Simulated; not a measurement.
Pt: geometry relaxation (part 1 of 2)

- system: Pt (C2/m, 4 atoms in the cell)
- method: DFT PBE, scalar-relativistic, plane waves, PAW, no spin polarisation

The structure derives from a Materials Project entry. It belongs to a series of runs on one base structure; here: film's bulk on the substrate's plane, third vector and atoms relaxed. Figures and captions count atoms from 1; the log counts them from 0 in places.

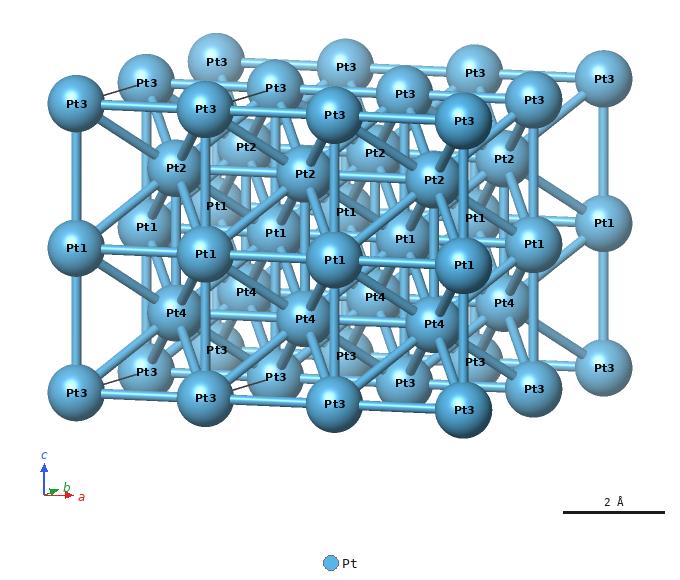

The input geometry (ball-and-stick view of the reduced cell, repeated 3 × 2 × 1, seen slightly off an axis; atoms are numbered from 1 in the order of the input). An atom can appear more than once, as a periodic image. Near neighbours in the periodic cell (some may lie outside the picture): Pt has 12 Pt at 2.77 to 2.91 Å.

Input:
```yaml
crystal:
  lattice:
    - [4.8271899955, 0.0, 0.0]
    - [0.0, 5.8126924862, 0.0]
    - [-1.6090633318, 0.0, 2.254900301]
  atoms:
    - { symbol: Pt, position: [0.0, 0.5, 0.0] }
    - { symbol: Pt, position: [0.5, 0.75, 0.0] }
    - { symbol: Pt, position: [0.0, 0.0, 0.0] }
    - { symbol: Pt, position: [0.5, 0.25, 0.0] }
basis:
  ecutwfc: 420
kpoints:
  mp_grid: { grid: [7, 6, 15] }
hamiltonian:
  xc: pbe
scf:
  occupations: { method: gaussian, width: 0.1 }
output:
  forces: true
  stress: true
  eigenvalues: true
relax:
  adjacent_minimum: "off"
  f_tol: 0.01
  max_steps: 50
  cell: { fix: [a, b, gamma], stress_tol: 0.1 }
```

Machine: 8 threads of Intel Xeon (Sapphire Rapids), 192 GiB of memory available, shared host.

Command:
```bash
dft run input.yaml --threads 8 --pin off --max-ram 20480MiB --backend cpu --events-out ev --progress --plain --runs-dir out
```

What the program printed:
```
Engine: dft, x86_64-unknown-linux-gnu
Pseudopotentials: kind: paw
Pseudopotential: Pt, paw, valence charge 18, recommended cutoff 420 eV (normal), Pt.paw
Functional definition: PBE
  parameter kappa = 0.804
  parameter beta = 0.06672455060314922
  exchange = pbe_x(kappa = kappa, mu = beta*pi^2/3)
  correlation = pbe_c(beta = beta)
Crystal: 4 atoms, lattice volume = 63.270 Å³
Basis set: ecut = 420 eV, 1229 PW (Γ), exchange–correlation on 72×80×40 points (8 copies of the dense FFT grid, shifted against one another)
Bands: 44, of which v1, the nominal top of the filled ones, is band 36 counted from 1 (35 counted from 0)
Symmetry: 16 space group operations
Space group: C2/m (ITA 12), of the structure as read, at distance tolerance 4.0e-5 Å
k-points: 212 of 630
Non-local potential: Pt, projectors of the file, l = 0: 3, l = 1: 2, l = 2: 2, l = 3: 1
PAW form: soft (Blöchl's): semilocal exchange-correlation on the pseudo side does not see the compensation charge
PAW one-centre angular grid: Pt, 590 points (default); XC on 64 Gauss nodes
Initial density: superposition of atomic densities (neutral atoms: chi_scale 0, normalization atom), corrected by the library's trained network
Initial wavefunctions: pseudopotential atomic-orbital guess
Functional: x = pbe(κ = 0.804, μ = 0.2195149727645171), c = pbe(β = 0.06672455060314922)
SCF iter   1: F=—  HF=-50092.045448 eV  |F-HF|=—  |Δ(HF+E_count)|=         —  Δρ=3.82e-3  dr2=1.76e-3  ethr=1.77e-3  ⟨swp⟩=5.5  Hψ=31105  notcnv=0  defer=166
preconditioner: auto → Kerker (q_TF=auto, 2.788 Å⁻¹)  [metal: Δε(μ)=0.000 eV  Ē_g=8.893 eV  σ=0.100 eV  W_gap=0.00  n_scr=24 (ndim 8)  ℏωp=29.5 eV  f_vac=0.000  D(μ)=7.44/eV (n_scr^D=104)]
SCF iter   2: F=—  HF=-50092.049411 eV  |F-HF|=—  |Δ(HF+E_count)|=   3.96e-3  Δρ=2.04e-3  dr2=4.92e-4  ethr=2.44e-6  ⟨swp⟩=3.1  Hψ=20630  notcnv=0  defer=172
SCF iter   3: F=—  HF=-50092.050040 eV  |F-HF|=—  |Δ(HF+E_count)|=   6.29e-4  Δρ=1.85e-4  dr2=7.02e-6  ethr=6.83e-7  ⟨swp⟩=2.0  Hψ=12261  notcnv=0  defer=172
SCF iter   4: F=—  HF=-50092.050004 eV  |F-HF|=—  |Δ(HF+E_count)|=   3.57e-5  Δρ=4.42e-5  dr2=7.87e-7  ethr=9.75e-9  ⟨swp⟩=2.1  Hψ=12861  notcnv=0  defer=172
iter 5 did not close the SCF: its close was put off for the readings that it lacked (scf_convergence_deferred on its scf_iter line)
SCF iter   5: F=-50092.050004 eV  HF=-50092.050004 eV  |F-HF|=7.71e-10  |Δ(HF+E_count)|=   1.92e-7  Δρ=1.16e-5  dr2=7.36e-8  ethr=1.09e-9  ⟨swp⟩=2.5  Hψ=12492  notcnv=0  defer=172
SCF iter   6: F=-50092.050004 eV  HF=-50092.050004 eV  |F-HF|=7.64e-10  |Δ(HF+E_count)|=   2.06e-9  Δρ=2.46e-6  dr2=2.41e-9  ethr=1.02e-10  ⟨swp⟩=5.9  Hψ=30963  notcnv=0
SCF 1 converged in 6 iterations: F = -50092.050004 eV  dr2 = 2.41e-9
  greatest PAW one-centre occupation: 1.000 electrons in one spin orbital (limit 2), on the Pt atom at site 3 (counted from 0), in its partial waves of l = 0
relax step   1: F+E_penalty+E_count = -50092.05000439 eV  Δ(F+E_penalty+E_count) = +0.000e0 eV  max|allowed force component| = 4.055e-28 eV/Å  Δτ_max = 0.0000 Å  P = -2.233 GPa  Ω = 63.270 Å³  fix = [a, b, gamma]  reactions: a -2.017, b -4.412 GPa  (6 SCF iters, dr2 threshold 1.00e-7 eV, accepted)
Crystal: 4 atoms, lattice volume = 63.147 Å³
Initial density: handed on by an earlier stage of this run
Initial wavefunctions: those handed on with the density
iter 1 solved again at ethr=9.83e-7 eV; its pass at ethr=3.10e-3 eV (dr2=7.08e-4 eV) is discarded
SCF iter   1: F=—  HF=-50092.051965 eV  |F-HF|=—  |Δ(HF+E_count)|=         —  Δρ=2.14e-3  dr2=6.85e-4  ethr=9.83e-7  ⟨swp⟩=2.0  Hψ=45574  notcnv=0
preconditioner: auto → Kerker (q_TF=auto, 2.789 Å⁻¹)  [metal: Δε(μ)=0.001 eV  Ē_g=8.910 eV  σ=0.100 eV  W_gap=0.00  n_scr=22 (ndim 8)  ℏωp=29.6 eV  f_vac=0.000  D(μ)=7.42/eV (n_scr^D=100)]
SCF iter   2: F=—  HF=-50092.051833 eV  |F-HF|=—  |Δ(HF+E_count)|=   1.32e-4  Δρ=1.03e-3  dr2=1.56e-4  ethr=9.52e-7  ⟨swp⟩=1.0  Hψ=9328  notcnv=0
SCF iter   3: F=—  HF=-50092.051769 eV  |F-HF|=—  |Δ(HF+E_count)|=   6.41e-5  Δρ=1.02e-4  dr2=1.83e-6  ethr=2.17e-7  ⟨swp⟩=2.0  Hψ=15802  notcnv=0
iter 4 did not close the SCF: its close was put off for the readings that it lacked (scf_convergence_deferred on its scf_iter line)
SCF iter   4: F=-50092.051769 eV  HF=-50092.051769 eV  |F-HF|=6.25e-9  |Δ(HF+E_count)|=   3.09e-7  Δρ=1.49e-5  dr2=7.18e-8  ethr=2.55e-9  ⟨swp⟩=2.0  Hψ=16537  notcnv=0
iter 5 did not close the SCF: its close was put off for the readings that it lacked (scf_convergence_deferred on its scf_iter line)
SCF iter   5: F=-50092.051769 eV  HF=-50092.051769 eV  |F-HF|=9.97e-10  |Δ(HF+E_count)|=   1.18e-9  Δρ=3.92e-6  dr2=5.16e-9  ethr=9.98e-11  ⟨swp⟩=2.0  Hψ=16039  notcnv=0
SCF iter   6: F=-50092.051769 eV  HF=-50092.051769 eV  |F-HF|=2.91e-11  |Δ(HF+E_count)|=  1.46e-10  Δρ=5.21e-7  dr2=1.09e-10  ethr=7.17e-12  ⟨swp⟩=1.0  Hψ=23721  notcnv=0
SCF 2 converged in 6 iterations: F = -50092.051769 eV  dr2 = 1.09e-10
relax step   2: F+E_penalty+E_count = -50092.05176894 eV  Δ(F+E_penalty+E_count) = -1.765e-3 eV  max|allowed force component| = 6.449e-29 eV/Å  Δτ_max = 0.0000 Å  P = -1.807 GPa  Ω = 63.147 Å³  energy of the carried Pulay correction = +5.023e-5 eV  fix = [a, b, gamma]  reactions: a -1.900, b -3.735 GPa  (6 SCF iters, dr2 threshold 4.00e-7 eV, accepted)
Crystal: 4 atoms, lattice volume = 63.206 Å³
iter 1 solved again at ethr=5.50e-8 eV; its pass at ethr=3.10e-3 eV (dr2=3.96e-5 eV) is discarded
SCF iter   1: F=—  HF=-50092.051817 eV  |F-HF|=—  |Δ(HF+E_count)|=         —  Δρ=3.10e-4  dr2=1.63e-5  ethr=5.50e-8  ⟨swp⟩=2.9  Hψ=39462  notcnv=0
preconditioner: auto → Kerker (q_TF=auto, 2.788 Å⁻¹)  [metal: Δε(μ)=0.001 eV  Ē_g=8.902 eV  σ=0.100 eV  W_gap=0.00  n_scr=22 (ndim 8)  ℏωp=29.5 eV  f_vac=0.000  D(μ)=7.46/eV (n_scr^D=104)]
SCF iter   2: F=—  HF=-50092.051785 eV  |F-HF|=—  |Δ(HF+E_count)|=   3.25e-5  Δρ=1.48e-4  dr2=3.66e-6  ethr=2.27e-8  ⟨swp⟩=1.0  Hψ=9328  notcnv=0
iter 3 did not close the SCF: its close was put off for the readings that it lacked (scf_convergence_deferred on its scf_iter line)
SCF iter   3: F=-50092.051784 eV  HF=-50092.051784 eV  |F-HF|=1.91e-9  |Δ(HF+E_count)|=   7.84e-7  Δρ=1.69e-5  dr2=6.80e-8  ethr=5.08e-9  ⟨swp⟩=1.8  Hψ=13171  notcnv=0
iter 4 did not close the SCF: its close was put off for the readings that it lacked (scf_convergence_deferred on its scf_iter line)
SCF iter   4: F=-50092.051784 eV  HF=-50092.051784 eV  |F-HF|=2.33e-10  |Δ(HF+E_count)|=  9.09e-10  Δρ=2.41e-6  dr2=1.94e-9  ethr=9.44e-11  ⟨swp⟩=2.5  Hψ=15284  notcnv=0
iter 5 did not close the SCF: its close was put off for the readings that it lacked (scf_convergence_deferred on its scf_iter line)
SCF iter   5: F=-50092.051784 eV  HF=-50092.051784 eV  |F-HF|=2.91e-11  |Δ(HF+E_count)|=  3.64e-10  Δρ=6.23e-7  dr2=1.99e-10  ethr=2.69e-12  ⟨swp⟩=1.2  Hψ=10331  notcnv=0
SCF iter   6: F=-50092.051784 eV  HF=-50092.051784 eV  |F-HF|=7.28e-12  |Δ(HF+E_count)|=  7.28e-12  Δρ=1.50e-7  dr2=9.54e-12  ethr=1.00e-12  ⟨swp⟩=1.0  Hψ=19504  notcnv=0
SCF 3 converged in 6 iterations: F = -50092.051784 eV  dr2 = 9.54e-12
relax step   3: F+E_penalty+E_count = -50092.05178398 eV  Δ(F+E_penalty+E_count) = -1.504e-5 eV  max|allowed force component| = 2.146e-28 eV/Å  Δτ_max = 0.0000 Å  P = -2.037 GPa  Ω = 63.206 Å³  energy of the carried Pulay correction = +2.370e-5 eV  fix = [a, b, gamma]  reactions: a -2.050, b -3.958 GPa  (6 SCF iters, dr2 threshold 1.46e-7 eV, accepted)
Crystal: 4 atoms, lattice volume = 63.188 Å³
iter 1 solved again at ethr=3.20e-9 eV; its pass at ethr=3.10e-3 eV (dr2=2.31e-6 eV) is discarded
SCF iter   1: F=—  HF=-50092.051828 eV  |F-HF|=—  |Δ(HF+E_count)|=         —  Δρ=7.34e-5  dr2=1.00e-6  ethr=3.20e-9  ⟨swp⟩=2.6  Hψ=36745  notcnv=0
preconditioner: auto → Kerker (q_TF=auto, 2.788 Å⁻¹)  [metal: Δε(μ)=0.000 eV  Ē_g=8.904 eV  σ=0.100 eV  W_gap=0.00  n_scr=22 (ndim 8)  ℏωp=29.5 eV  f_vac=0.000  D(μ)=7.45/eV (n_scr^D=104)]
SCF iter   2: F=—  HF=-50092.051799 eV  |F-HF|=—  |Δ(HF+E_count)|=   2.94e-5  Δρ=3.51e-5  dr2=2.26e-7  ethr=1.39e-9  ⟨swp⟩=1.0  Hψ=9328  notcnv=0
iter 3 did not close the SCF: its close was put off for the readings that it lacked (scf_convergence_deferred on its scf_iter line)
SCF iter   3: F=-50092.051799 eV  HF=-50092.051799 eV  |F-HF|=5.89e-10  |Δ(HF+E_count)|=   5.11e-8  Δρ=4.23e-6  dr2=5.11e-9  ethr=3.14e-10  ⟨swp⟩=1.9  Hψ=13080  notcnv=0
iter 4 did not close the SCF: its close was put off for the readings that it lacked (scf_convergence_deferred on its scf_iter line)
SCF iter   4: F=-50092.051799 eV  HF=-50092.051799 eV  |F-HF|=5.09e-11  |Δ(HF+E_count)|=  1.16e-10  Δρ=6.91e-7  dr2=1.29e-10  ethr=7.10e-12  ⟨swp⟩=2.2  Hψ=13634  notcnv=0
iter 5 did not close the SCF: its close was put off for the readings that it lacked (scf_convergence_deferred on its scf_iter line)
SCF iter   5: F=-50092.051799 eV  HF=-50092.051799 eV  |F-HF|=0.00e0  |Δ(HF+E_count)|=  5.82e-11  Δρ=1.84e-7  dr2=1.24e-11  ethr=1.00e-12  ⟨swp⟩=1.0  Hψ=9329  notcnv=0
SCF iter   6: F=-50092.051799 eV  HF=-50092.051799 eV  |F-HF|=1.46e-11  |Δ(HF+E_count)|=  1.46e-11  Δρ=3.76e-8  dr2=7.13e-13  ethr=1.00e-12  ⟨swp⟩=1.0  Hψ=19504  notcnv=0
SCF 4 converged in 6 iterations: F = -50092.051799 eV  dr2 = 7.13e-13
relax step   4: F+E_penalty+E_count = -50092.05179875 eV  Δ(F+E_penalty+E_count) = -1.477e-5 eV  max|allowed force component| = 4.000e-28 eV/Å  Δτ_max = 0.0000 Å  P = -1.965 GPa  Ω = 63.188 Å³  energy of the carried Pulay correction = +3.212e-5 eV  fix = [a, b, gamma]  reactions: a -1.994, b -3.899 GPa  (6 SCF iters, dr2 threshold 2.80e-8 eV, accepted)
Initial wavefunctions: pseudopotential atomic-orbital guess (no wavefunctions were taken with the density)
iter 1 solved again at ethr=1.54e-8 eV; its pass at ethr=3.10e-3 eV (dr2=1.11e-5 eV) is discarded
SCF iter   1: F=—  HF=-50092.051788 eV  |F-HF|=—  |Δ(HF+E_count)|=         —  Δρ=4.87e-5  dr2=6.01e-8  ethr=1.54e-8  ⟨swp⟩=4.2  Hψ=59267  notcnv=0
preconditioner: auto → Kerker (q_TF=auto, 2.788 Å⁻¹)  [metal: Δε(μ)=0.000 eV  Ē_g=8.905 eV  σ=0.100 eV  W_gap=0.00  n_scr=22 (ndim 8)  ℏωp=29.5 eV  f_vac=0.000  D(μ)=7.45/eV (n_scr^D=104)]
SCF iter   2: F=—  HF=-50092.051757 eV  |F-HF|=—  |Δ(HF+E_count)|=   3.07e-5  Δρ=2.45e-5  dr2=1.33e-8  ethr=8.35e-11  ⟨swp⟩=2.4  Hψ=15420  notcnv=0
SCF iter   3: F=—  HF=-50092.051758 eV  |F-HF|=—  |Δ(HF+E_count)|=   8.39e-7  Δρ=1.79e-6  dr2=2.65e-10  ethr=1.84e-11  ⟨swp⟩=2.7  Hψ=16856  notcnv=0
iter 4 did not close the SCF: its close was put off for the readings that it lacked (scf_convergence_deferred on its scf_iter line)
SCF iter   4: F=-50092.051758 eV  HF=-50092.051758 eV  |F-HF|=7.28e-12  |Δ(HF+E_count)|=   3.43e-9  Δρ=1.22e-7  dr2=2.55e-12  ethr=1.00e-12  ⟨swp⟩=1.0  Hψ=9361  notcnv=0
iter 5 did not close the SCF: its close was put off for the readings that it lacked (scf_convergence_deferred on its scf_iter line)
SCF iter   5: F=-50092.051758 eV  HF=-50092.051758 eV  |F-HF|=4.37e-11  |Δ(HF+E_count)|=  2.18e-11  Δρ=2.96e-8  dr2=1.42e-13  ethr=1.00e-12  ⟨swp⟩=1.0  Hψ=9328  notcnv=0
iter 6 did not close the SCF: its close was put off for the readings that it lacked (scf_convergence_deferred on its scf_iter line)
SCF iter   6: F=-50092.051758 eV  HF=-50092.051758 eV  |F-HF|=7.28e-12  |Δ(HF+E_count)|=  2.18e-11  Δρ=3.71e-9  dr2=3.77e-15  ethr=1.00e-12  ⟨swp⟩=1.0  Hψ=9328  notcnv=0
iter 7 did not close the SCF: its close was put off for the readings that it lacked (scf_convergence_deferred on its scf_iter line)
SCF iter   7: F=-50092.051758 eV  HF=-50092.051758 eV  |F-HF|=7.28e-12  |Δ(HF+E_count)|=  7.28e-12  Δρ=9.28e-10  dr2=2.70e-16  ethr=1.00e-12  ⟨swp⟩=1.0  Hψ=9328  notcnv=0
SCF iter   8: F=-50092.051758 eV  HF=-50092.051758 eV  |F-HF|=2.18e-11  |Δ(HF+E_count)|=  2.91e-11  Δρ=1.85e-10  dr2=7.69e-18  ethr=1.00e-12  ⟨swp⟩=1.1  Hψ=19540  notcnv=0
SCF 5 converged in 8 iterations: F = -50092.051758 eV  dr2 = 7.69e-18
relax step   5: F+E_penalty+E_count = -50092.05175808 eV  Δ(F+E_penalty+E_count) = +4.068e-5 eV  max|allowed force component| = 3.274e-29 eV/Å  Δτ_max = 0.0000 Å  P = -1.964 GPa  Ω = 63.188 Å³  fix = [a, b, gamma]  reactions: a -1.994, b -3.898 GPa  stress off target by 3.13e-3 GPa on what of the cell is left free  SCF on the basis re-selected at this cell (its energy is not comparable with the rows above)  (8 SCF iters)
```

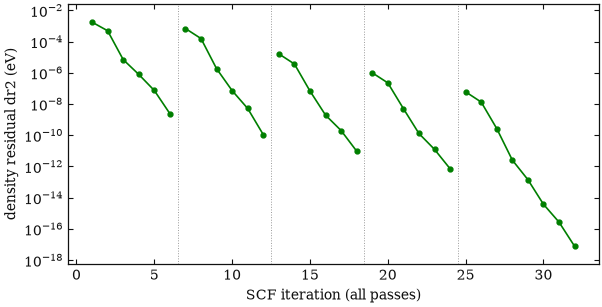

Convergence of the self-consistent field: density residual dr2 against the SCF iteration. The dotted lines part the SCF passes of the relaxation: geometry steps, rejected trials and re-solves on a re-selected basis. The 5 passes take 6 to 8 iterations each, 32 in all.

Timing: the PBE cell relaxation behind this (4 atoms in its input) took 19 s of wall time on 8 threads of Intel Xeon Platinum 8488C (Sapphire Rapids). The machine was shared with other jobs. The program was a development build.
